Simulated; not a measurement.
**SiO$_{2}$: field-gradient calculation**

SiO$_{2}$ (P4₁2₁2, 12 atoms in the cell), computed with DFT, r2SCAN, plane-wave PAW, default files, scalar-relativistic, no spin polarisation.

The structure derives from a Materials Project entry. It belongs to a series of runs on one base structure; here: functional r2SCAN. Figures and captions count atoms from 1; the log counts them from 0 in places.

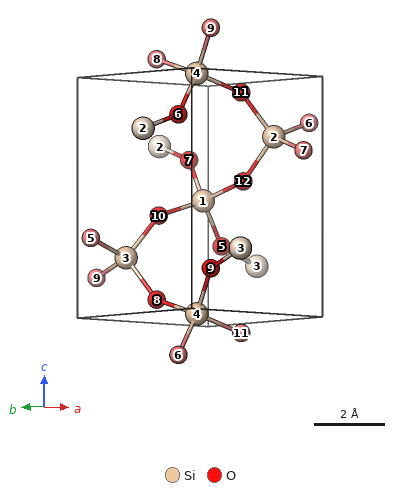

Figure 1. The structure as given in the input (ball-and-stick view of the cell of the calculation, seen at an oblique angle; neighbours outside the cell are drawn fainter; atoms are numbered from 1 in the order of the input). Near neighbours in the crystal (not all of them lie inside the picture): Si has 4 O at 1.61 Å; O has 2 Si at 1.61 Å.

The input:
```yaml
crystal:
  lattice:
    - [4.99264721, 0.0, 0.0]
    - [0.0, 4.99264721, 0.0]
    - [0.0, 0.0, 6.93392642]
  atoms:
    - { symbol: Si, position: [0.6986584, 0.6986584, 0.5] }
    - { symbol: Si, position: [0.8013416, 0.1986584, 0.75] }
    - { symbol: Si, position: [0.1986584, 0.8013416, 0.25] }
    - { symbol: Si, position: [0.3013416, 0.3013416, 0.0] }
    - { symbol: O, position: [0.89356859, 0.76138645, 0.32010849] }
    - { symbol: O, position: [0.10643141, 0.23861355, 0.82010849] }
    - { symbol: O, position: [0.76138645, 0.89356859, 0.67989151] }
    - { symbol: O, position: [0.26138645, 0.60643141, 0.07010849] }
    - { symbol: O, position: [0.23861355, 0.10643141, 0.17989151] }
    - { symbol: O, position: [0.39356859, 0.73861355, 0.42989151] }
    - { symbol: O, position: [0.60643141, 0.26138645, 0.92989151] }
    - { symbol: O, position: [0.73861355, 0.39356859, 0.57010849] }
kpoints:
  mp_grid: { grid: [6, 6, 4] }
scf:
  occupations: { method: fermi_dirac, width: 0.01 }
hamiltonian:
  xc: r2scan
  pseudopotentials: { kind: paw }
output:
  forces: true
  stress: true
  populations: true
  efg: { quadrupole_moments_barn: { O: -0.02558 }, contact_densities: true }
  write_density: true
  write_potential: true
  elf: true
  volumetric_format: npy
```

Machine: 1 thread of Arm Neoverse N1, 54 GiB of memory available, shared host.

Command:
```bash
dft run input.yaml --threads 1 --pin off --max-ram 3072MiB --backend cpu --events-out ev --progress --plain --runs-dir out
```

Log:
```
Engine: dft, aarch64-unknown-linux-gnu
Pseudopotentials: kind: paw
Pseudopotential: Si, paw, valence charge 4, recommended cutoff 500 eV (meta_gga), Si.paw
Pseudopotential: O, paw, valence charge 6, recommended cutoff 500 eV (meta_gga), O.paw
Functional definition: r2SCAN
  parameter k0 = 0.174
  parameter k1 = 0.065
  parameter a1 = 4.9479
  exchange = r2scan_x(k0 = k0, k1 = k1, a1 = a1)
  correlation = r2scan_c
Crystal: 12 atoms, lattice volume = 172.839 Å³
Basis set: ecut = 500 eV, 4373 PW (Γ), exchange–correlation on 160×160×216 points (64 copies of the dense FFT grid, shifted against one another)
Bands: 44, of which v1, the nominal top of the filled ones, is band 32 counted from 1 (31 counted from 0)
Symmetry: 8 space group operations
Space group: P41212 (ITA 92), of the structure as read, at distance tolerance 5.6e-5 Å
k-points: 30 of 144 (time reversal used)
Non-local potential: Si, projectors of the file, l = 0: 2, l = 1: 2, l = 2: 2
Non-local potential: O, projectors of the file, l = 0: 2, l = 1: 2, l = 2: 1
PAW form: soft (Blöchl's): semilocal exchange-correlation on the pseudo side does not see the compensation charge
PAW frozen core: Si, regenerated for the run's functional (the file was generated under x = pbe(κ = 0.804, μ = 0.2195149727645171), c = pbe(β = 0.06672455060314922))
PAW frozen core: O, regenerated for the run's functional (the file was generated under x = pbe(κ = 0.804, μ = 0.2195149727645171), c = pbe(β = 0.06672455060314922))
PAW one-centre angular grid: Si, 302 points (default); XC on 160 Gauss nodes
PAW one-centre angular grid: O, 302 points (default); XC on 160 Gauss nodes
Initial density: superposition of atomic densities (neutral atoms: chi_scale 0, normalization atom), corrected by the library's trained network
Initial wavefunctions: pseudopotential atomic-orbital guess
Functional: x = r2scan, c = r2scan; τ floored in thin density (d = 2e-4 eV/Å³)
SCF iter   1: F=—  HF=-7119.971312 eV  |F-HF|=—  |Δ(HF+E_count)|=         —  Δρ=6.98e-3  dr2=8.36e-2  dr2_τ=1.06e0  ethr=1.77e-3  ⟨swp⟩=7.4  Hψ=6693  notcnv=0  defer=17
preconditioner: auto → Resta (q_TF=auto, 2.312 Å⁻¹)  ε∞=2.6  [insulator: Δε(μ)=6.381 eV  Ē_g=17.933 eV  σ=0.010 eV  W_gap=1.00  n_scr=36 (ndim 8)  ℏωp=22.6 eV  f_vac=0.227  D(μ)=0.00/eV (n_scr^D=0)  ε∞_Penn≈2.6]
SCF iter   2: F=—  HF=-7120.307395 eV  |F-HF|=—  |Δ(HF+E_count)|=   3.36e-1  Δρ=4.46e-3  dr2=2.20e-2  dr2_τ=1.96e-3  ethr=1.31e-4  ⟨swp⟩=3.5  Hψ=2963  notcnv=0  defer=154
SCF iter   3: F=—  HF=-7120.305001 eV  |F-HF|=—  |Δ(HF+E_count)|=   2.39e-3  Δρ=6.70e-4  dr2=7.22e-4  dr2_τ=2.01e-4  ethr=3.43e-5  ⟨swp⟩=2.0  Hψ=2092  notcnv=0  defer=154
SCF iter   4: F=—  HF=-7120.305001 eV  |F-HF|=—  |Δ(HF+E_count)|=   1.10e-8  Δρ=1.80e-4  dr2=2.65e-5  dr2_τ=3.19e-6  ethr=1.13e-6  ⟨swp⟩=2.2  Hψ=2305  notcnv=0  defer=154
SCF iter   5: F=—  HF=-7120.305008 eV  |F-HF|=—  |Δ(HF+E_count)|=   6.81e-6  Δρ=7.60e-5  dr2=9.60e-6  dr2_τ=3.85e-7  ethr=4.14e-8  ⟨swp⟩=2.0  Hψ=2126  notcnv=0  defer=154
SCF iter   6: F=—  HF=-7120.305008 eV  |F-HF|=—  |Δ(HF+E_count)|=   2.53e-8  Δρ=2.85e-5  dr2=1.42e-6  dr2_τ=2.23e-8  ethr=1.50e-8  ⟨swp⟩=3.0  Hψ=2189  notcnv=0  defer=154
SCF iter   7: F=-7120.305008 eV  HF=-7120.305008 eV  |F-HF|=5.29e-9  |Δ(HF+E_count)|=   7.03e-8  Δρ=3.13e-6  dr2=1.82e-8  dr2_τ=7.79e-10  ethr=1.56e-10  ⟨swp⟩=15.5  Hψ=10760  notcnv=0
SCF 1 converged in 7 iterations: F = -7120.305008 eV  dr2 = 1.82e-8
  greatest PAW one-centre occupation: 0.869 electrons in one spin orbital (limit 2), on the O atom at site 11 (counted from 0), in its partial waves of l = 0
```

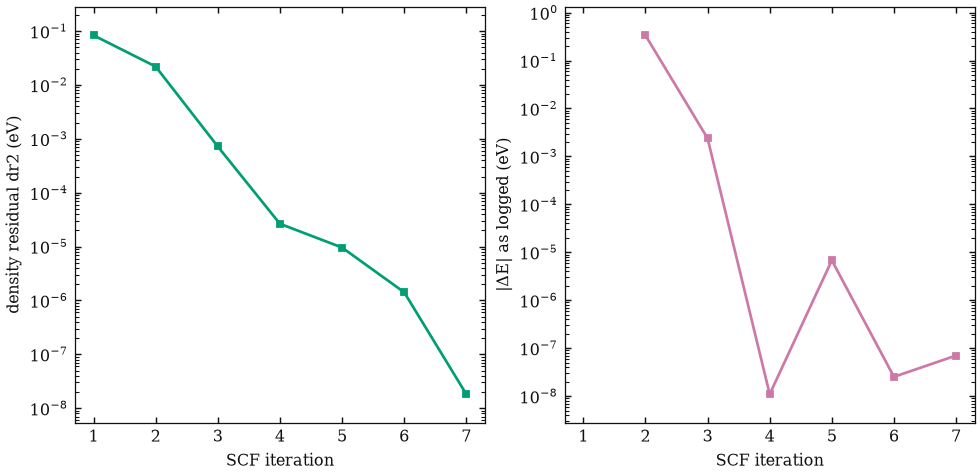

Figure 2. Convergence of the self-consistent field: density residual dr2 and size of the energy change against the SCF iteration. The residual falls at every step.

```
SCF converged after 7 iterations
Free energy (F): -7120.305008 eV
Harris-Foulkes:  -7120.305008 eV  (|F-HF|=5.29e-9)
Internal energy: -7120.305008 eV  (E = F + TS)
E sigma→0 (E₀):  -7120.305008 eV
Fermi energy:    4.065581 eV
--- Per-component energies (eV) ---
  E_band       = -403.682012
  E_kinetic    = 1620.631398
  E_local      = -4519.824993  (includes V_loc(G=0)·N_el)
  E_nonlocal   = 472.065670
  E_hartree    = 1667.146752
  E_xc         = -800.137041
  E_vxc        = -1059.455394  (∫ρ·V_xc dr)
  E_paw        = -3367.699253  (= ΣΔE_a)
  E_vpaw       = -318.345861  (= ΣTr[D̂ρ^β])
  E_aug_tail   = 0.008532  (compensation charges beyond the density's cutoff)
  E_vtau       = 66.947616  (kinetic-family band-sum trace: ∫τ·v_τ [+ j·A + Jᵃ·Aᵃ] dr)
  E_ewald      = -2191.934815
  E_core_change = -0.561259  (= ΣΔE_core)
  E_smearing   = -0.000000  (= −TS)
  E_closure    = 0.000000  (closes the sum)
  Σ components = -7120.305008   (vs F -7120.305008, Δ=0.00e0)
--- Forces (eV/Å), atoms counted from 1 ---
  atom   1  Si     0.02430309     0.02430309    -0.00000000
  atom   2  Si    -0.02430309     0.02430309    -0.00000000
  atom   3  Si     0.02430309    -0.02430309     0.00000000
  atom   4  Si    -0.02430309    -0.02430309     0.00000000
  atom   5  O     -0.01446621    -0.00350951    -0.01656764
  atom   6  O      0.01446621     0.00350951    -0.01656764
  atom   7  O     -0.00350951    -0.01446621     0.01656764
  atom   8  O     -0.00350951     0.01446621    -0.01656764
  atom   9  O      0.00350951     0.01446621     0.01656764
  atom  10  O     -0.01446621     0.00350951     0.01656764
  atom  11  O      0.01446621    -0.00350951     0.01656764
  atom  12  O      0.00350951    -0.01446621    -0.01656764
  max |Σ_I F_I| component: 1.17e-17 eV/Å
--- Stress (GPa, compression-positive) ---
        0.036460       0.000000       0.000000
        0.000000       0.036460       0.000000
        0.000000       0.000000       0.119345
  P = ⅓ Tr σ = 0.0641 GPa (0.641 kbar)
--- PAW observables at the nuclei: V_zz in 10²¹ V/m², potentials from the cell's mean, atoms counted from 1 ---
  atom   1  Si V_zz =    +0.379531   η = 0.9465   by run symmetry: allowed
            electrostatic potential = -1352.833367 V   contact ρ = 12779.670728 e/Å³
  atom   2  Si V_zz =    +0.379531   η = 0.9465   by run symmetry: allowed
            electrostatic potential = -1352.833367 V   contact ρ = 12779.670728 e/Å³
  atom   3  Si V_zz =    +0.379531   η = 0.9465   by run symmetry: allowed
            electrostatic potential = -1352.833367 V   contact ρ = 12779.670728 e/Å³
  atom   4  Si V_zz =    +0.379531   η = 0.9465   by run symmetry: allowed
            electrostatic potential = -1352.833367 V   contact ρ = 12779.670728 e/Å³
  atom   5  O  V_zz =    +9.186555   η = 0.1514   by run symmetry: allowed   C_q = -5.6821 MHz
            electrostatic potential = -617.964774 V   contact ρ = 2148.375247 e/Å³
  atom   6  O  V_zz =    +9.186555   η = 0.1514   by run symmetry: allowed   C_q = -5.6821 MHz
            electrostatic potential = -617.964774 V   contact ρ = 2148.375247 e/Å³
  atom   7  O  V_zz =    +9.186555   η = 0.1514   by run symmetry: allowed   C_q = -5.6821 MHz
            electrostatic potential = -617.964774 V   contact ρ = 2148.375247 e/Å³
  atom   8  O  V_zz =    +9.186555   η = 0.1514   by run symmetry: allowed   C_q = -5.6821 MHz
            electrostatic potential = -617.964774 V   contact ρ = 2148.375247 e/Å³
  atom   9  O  V_zz =    +9.186555   η = 0.1514   by run symmetry: allowed   C_q = -5.6821 MHz
            electrostatic potential = -617.964774 V   contact ρ = 2148.375247 e/Å³
  atom  10  O  V_zz =    +9.186555   η = 0.1514   by run symmetry: allowed   C_q = -5.6821 MHz
            electrostatic potential = -617.964774 V   contact ρ = 2148.375247 e/Å³
  atom  11  O  V_zz =    +9.186555   η = 0.1514   by run symmetry: allowed   C_q = -5.6821 MHz
            electrostatic potential = -617.964774 V   contact ρ = 2148.375247 e/Å³
  atom  12  O  V_zz =    +9.186555   η = 0.1514   by run symmetry: allowed   C_q = -5.6821 MHz
            electrostatic potential = -617.964774 V   contact ρ = 2148.375247 e/Å³
--- Band table (eV; the first three rows and the last of 30) ---
  k-point 0: bands = ["-19.5310", "-18.6317", "-18.6317", "-17.4972", "-17.4584", "-17.4496", "-17.4422", "-17.4422", "-8.6771", "-6.5684", "-6.5684", "-4.9636", "-4.8550", "-4.8550", "-4.3455", "-4.2014", "-2.1070", "-2.0806", "-2.0806", "-1.5217", "-1.4437", "-1.1365", "-0.9112", "-0.8918", "-0.8918", "-0.4288", "-0.4288", "-0.3562", "0.2079", "0.6015", "0.6015", "0.8980", "7.2331", "10.5125", "10.5125", "11.0138", "11.0138", "11.4779", "11.9145", "12.8402", "12.8631", "12.8631", "13.1933", "13.4202"]
  k-point 1: bands = ["-19.4676", "-18.9949", "-18.2362", "-17.5973", "-17.4559", "-17.4487", "-17.4446", "-17.4434", "-8.5029", "-7.3336", "-5.8649", "-5.0557", "-4.8250", "-4.7467", "-4.4522", "-4.3036", "-2.0542", "-2.0498", "-1.9554", "-1.4747", "-1.3739", "-1.1135", "-1.0647", "-0.9833", "-0.9251", "-0.8068", "-0.2225", "0.0216", "0.2545", "0.4063", "0.5709", "0.7829", "7.5882", "9.6484", "10.8407", "11.2117", "11.3783", "11.5179", "11.6726", "12.6549", "12.6804", "12.9942", "13.1045", "13.2295"]
  k-point 2: bands = ["-19.2832", "-19.2832", "-17.8671", "-17.8671", "-17.4501", "-17.4501", "-17.4462", "-17.4462", "-8.0213", "-8.0213", "-5.3464", "-5.3464", "-4.6649", "-4.6649", "-4.5334", "-4.5334", "-2.0058", "-2.0058", "-1.6527", "-1.6527", "-1.2195", "-1.2195", "-1.0311", "-1.0311", "-1.0278", "-1.0278", "0.0727", "0.0727", "0.3617", "0.3617", "0.4989", "0.4989", "8.5059", "8.5059", "11.2529", "11.2529", "11.4676", "11.4676", "12.2288", "12.2288", "12.4061", "12.4061", "13.2514", "13.2514"]
  k-point 29: bands = ["-18.5983", "-18.5983", "-18.5983", "-18.5983", "-17.5117", "-17.5117", "-17.5117", "-17.5117", "-6.6033", "-6.6033", "-6.6033", "-6.6033", "-4.2285", "-4.2285", "-4.2285", "-4.2285", "-2.1191", "-2.1191", "-2.1191", "-2.1191", "-1.3732", "-1.3732", "-1.3732", "-1.3732", "-0.4659", "-0.4659", "-0.4659", "-0.4659", "0.2739", "0.2739", "0.2739", "0.2739", "10.8599", "10.8599", "10.8599", "10.8599", "11.5226", "11.5226", "11.5226", "11.5226", "12.2386", "12.2386", "12.2386", "12.2386"]
--- Löwdin populations: 12 sites ---
  site symbol       q [e]
     0     Si      2.1218
     1     Si      2.1218
     2     Si      2.1218
     3     Si      2.1218
     4      O      6.8301
     5      O      6.8301
     6      O      6.8301
     7      O      6.8301
     8      O      6.8301
     9      O      6.8301
    10      O      6.8301
    11      O      6.8301
  spilling = 0.013627 (of n_electrons = 64.000000)
```

File populations.tsv:
```
# site	symbol	l	j	q
# orbitals = lowdin
# n_electrons = 64.000000
# spilling = 0.013627
0	Si	0_3S	-	0.658423
0	Si	1_3P	-	1.463384
1	Si	0_3S	-	0.658423
1	Si	1_3P	-	1.463384
2	Si	0_3S	-	0.658423
2	Si	1_3P	-	1.463384
3	Si	0_3S	-	0.658423
3	Si	1_3P	-	1.463384
4	O	0_2S	-	1.603911
4	O	1_2P	-	5.226166
5	O	0_2S	-	1.603911
5	O	1_2P	-	5.226166
6	O	0_2S	-	1.603911
6	O	1_2P	-	5.226166
7	O	0_2S	-	1.603911
7	O	1_2P	-	5.226166
8	O	0_2S	-	1.603911
8	O	1_2P	-	5.226166
9	O	0_2S	-	1.603911
9	O	1_2P	-	5.226166
10	O	0_2S	-	1.603911
10	O	1_2P	-	5.226166
11	O	0_2S	-	1.603911
11	O	1_2P	-	5.226166
```

File rho_z.tsv:
```
# z_ang	rho[e/angstrom^3]
# format = dft-planar-average/11
# lattice	4.992647210	0.000000000	0.000000000
# lattice	0.000000000	4.992647210	0.000000000
# lattice	0.000000000	0.000000000	6.933926420
# sites	12
# site	14	3.488154912	3.488154912	3.466963210
# site	14	4.000815903	0.991831307	5.200444815
# site	14	0.991831307	4.000815903	1.733481605
# site	14	1.504492298	1.504492298	0.000000000
# site	8	4.461272728	3.801333935	2.219608716
# site	8	0.531374482	1.191313275	5.686571926
# site	8	3.801333935	4.461272728	4.714317704
# site	8	1.305010330	3.027698087	0.486127111
# site	8	1.191313275	0.531374482	1.247354494
# site	8	1.964949123	3.687636880	2.980836099
# site	8	3.027698087	1.305010330	6.447799309
# site	8	3.687636880	1.964949123	3.953090321
0.000000	2.972207e-1
0.128406	3.131618e-1
0.256812	3.490927e-1
0.385218	3.830696e-1
0.513624	4.019075e-1
0.642030	4.045014e-1
0.770436	3.996898e-1
0.898842	3.980748e-1
1.027248	4.022512e-1
1.155654	4.048670e-1
1.284060	3.947137e-1
1.412466	3.674543e-1
1.540873	3.300567e-1
1.669279	3.014297e-1
1.797685	3.014297e-1
1.926091	3.300567e-1
2.054497	3.674543e-1
2.182903	3.947137e-1
2.311309	4.048670e-1
2.439715	4.022512e-1
2.568121	3.980748e-1
2.696527	3.996898e-1
2.824933	4.045014e-1
2.953339	4.019075e-1
3.081745	3.830696e-1
3.210151	3.490927e-1
3.338557	3.131618e-1
3.466963	2.972207e-1
3.595369	3.131618e-1
3.723775	3.490927e-1
3.852181	3.830696e-1
3.980587	4.019075e-1
4.108993	4.045014e-1
4.237399	3.996898e-1
4.365806	3.980748e-1
4.494212	4.022512e-1
4.622618	4.048670e-1
4.751024	3.947137e-1
4.879430	3.674543e-1
5.007836	3.300567e-1
5.136242	3.014297e-1
5.264648	3.014297e-1
5.393054	3.300567e-1
5.521460	3.674543e-1
5.649866	3.947137e-1
5.778272	4.048670e-1
5.906678	4.022512e-1
6.035084	3.980748e-1
6.163490	3.996898e-1
6.291896	4.045014e-1
6.420302	4.019075e-1
6.548708	3.830696e-1
6.677114	3.490927e-1
6.805520	3.131618e-1
```

File v_z.tsv:
```
# z_ang	v_es[eV]	v_tot[eV]
# format = dft-planar-average/11
# xc	r2scan
# density_cutoff_ev	2000
# datasets	Si=:simpson_from_first_knot:soft:shift=0	O=:simpson_from_first_knot:soft:shift=0
# lattice	4.992647210	0.000000000	0.000000000
# lattice	0.000000000	4.992647210	0.000000000
# lattice	0.000000000	0.000000000	6.933926420
# sites	12
# site	14	3.488154912	3.488154912	3.466963210
# site	14	4.000815903	0.991831307	5.200444815
# site	14	0.991831307	4.000815903	1.733481605
# site	14	1.504492298	1.504492298	0.000000000
# site	8	4.461272728	3.801333935	2.219608716
# site	8	0.531374482	1.191313275	5.686571926
# site	8	3.801333935	4.461272728	4.714317704
# site	8	1.305010330	3.027698087	0.486127111
# site	8	1.191313275	0.531374482	1.247354494
# site	8	1.964949123	3.687636880	2.980836099
# site	8	3.027698087	1.305010330	6.447799309
# site	8	3.687636880	1.964949123	3.953090321
0.000000	6.171788e-1	-8.270353e0
0.128406	7.656927e-1	-8.105227e0
0.256812	1.009279e0	-7.799852e0
0.385218	1.329090e0	-7.385545e0
0.513624	1.881167e0	-6.789858e0
0.642030	2.359547e0	-6.328439e0
0.770436	2.616421e0	-6.099674e0
0.898842	2.675960e0	-6.048780e0
1.027248	2.510105e0	-6.192442e0
1.155654	2.150712e0	-6.524885e0
1.284060	1.587380e0	-7.095201e0
1.412466	1.141597e0	-7.619688e0
1.540873	8.904200e-1	-7.956398e0
1.669279	6.597372e-1	-8.223870e0
1.797685	6.597372e-1	-8.223870e0
1.926091	8.904200e-1	-7.956398e0
2.054497	1.141597e0	-7.619688e0
2.182903	1.587380e0	-7.095201e0
2.311309	2.150712e0	-6.524885e0
2.439715	2.510105e0	-6.192442e0
2.568121	2.675960e0	-6.048780e0
2.696527	2.616421e0	-6.099674e0
2.824933	2.359547e0	-6.328439e0
2.953339	1.881167e0	-6.789858e0
3.081745	1.329090e0	-7.385545e0
3.210151	1.009279e0	-7.799852e0
3.338557	7.656927e-1	-8.105227e0
3.466963	6.171788e-1	-8.270353e0
3.595369	7.656927e-1	-8.105227e0
3.723775	1.009279e0	-7.799852e0
3.852181	1.329090e0	-7.385545e0
3.980587	1.881167e0	-6.789858e0
4.108993	2.359547e0	-6.328439e0
4.237399	2.616421e0	-6.099674e0
4.365806	2.675960e0	-6.048780e0
4.494212	2.510105e0	-6.192442e0
4.622618	2.150712e0	-6.524885e0
4.751024	1.587380e0	-7.095201e0
4.879430	1.141597e0	-7.619688e0
5.007836	8.904200e-1	-7.956398e0
5.136242	6.597372e-1	-8.223870e0
5.264648	6.597372e-1	-8.223870e0
5.393054	8.904200e-1	-7.956398e0
5.521460	1.141597e0	-7.619688e0
5.649866	1.587380e0	-7.095201e0
5.778272	2.150712e0	-6.524885e0
5.906678	2.510105e0	-6.192442e0
6.035084	2.675960e0	-6.048780e0
6.163490	2.616421e0	-6.099674e0
6.291896	2.359547e0	-6.328439e0
6.420302	1.881167e0	-6.789858e0
6.548708	1.329090e0	-7.385545e0
6.677114	1.009279e0	-7.799852e0
6.805520	7.656927e-1	-8.105227e0
```

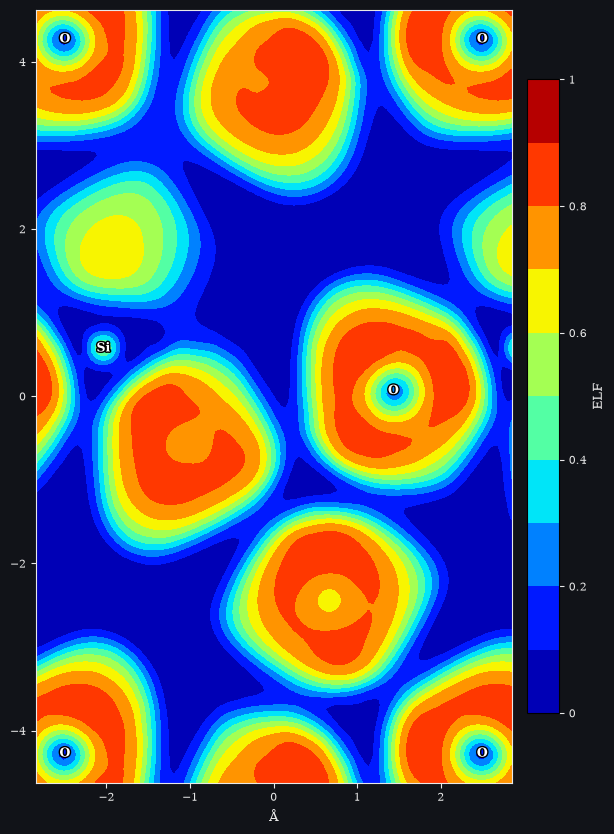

Figure 3. ELF on the (101̄) plane of the conventional cell. The section cuts through Si and O sites. The fields are those of the smooth PAW valence density.

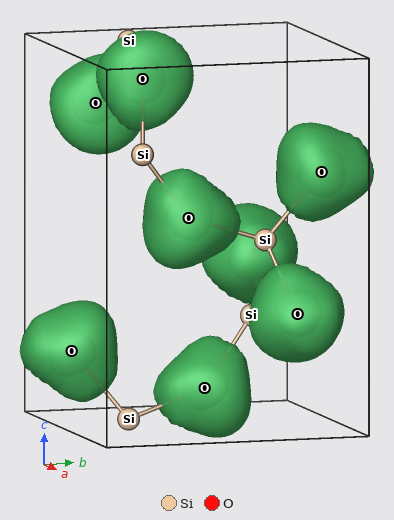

Figure 4. Isosurface of the electron localisation function at 0.75 (green), seen slightly off an axis. Core shells and regions of very low density are left out. Sticks mark near contacts. The outline is the cell set on symmetry axes.

Summary:

| quantity | value |
| --- | --- |
| outcome | converged |
| space group (tolerance 0.01 Å) | P4₁2₁2 (92) |
| electrons treated | 64 |
| free energy | −7120.3050 eV |
| Fermi energy | 4.066 eV |
| gap on the k-point mesh | 6.34 eV |
| pressure | 0.06 GPa |
| field gradient V_zz (10²¹ V/m²) | Si 0.38, Si 0.38, Si 0.38, Si 0.38, O 9.19, O 9.19, O 9.19, O 9.19 (the first 8 of 12 sites) |
| largest force (length of the vector) | 0.034 eV/Å |
| wall time | 1.9 min |
| peak memory | 0.76 GiB |
